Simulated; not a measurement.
# Relaxation around Pb on the Zn site in ZnO

Pb on the Zn site in ZnO, a crystal with space group P6₃mc: charge state −1, in a supercell of 72 atoms whose total spin moment was set to 1 μB. The atoms were relaxed with r²SCAN.

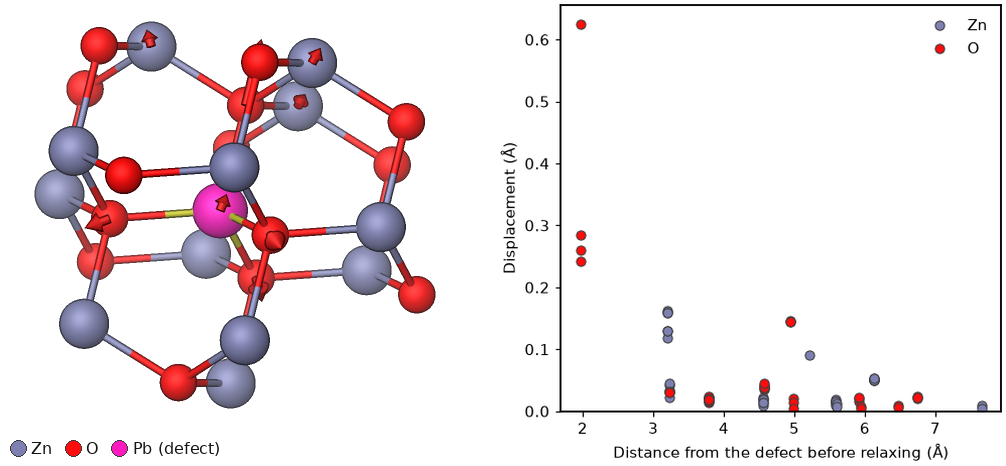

Left: the surroundings of the defect before relaxing, with arrows 2 times as long as the displacements. Right: how far each other atom moves.

The nearest neighbours of the Pb atom are four O. Their distance from it grows from 1.97 to 2.32 Å on average. They don't all do so alike: afterwards they lie between 2.28 and 2.45 Å away. Pb itself leaves the site's centre by 0.16 Å. The largest displacement of another atom is 0.63 Å; beyond 4.9 Å, half the shortest distance between a defect and its periodic image, no atom moves by more than 0.15 Å.

Cost of the run (relaxation of atoms, r2SCAN, spin-polarised, Zn35PbO36, 72 atoms, charge -1, k-mesh 1×1×1, cutoff 500 eV): 12 min of wall time on 4 threads of Arm Neoverse V1, shared host.
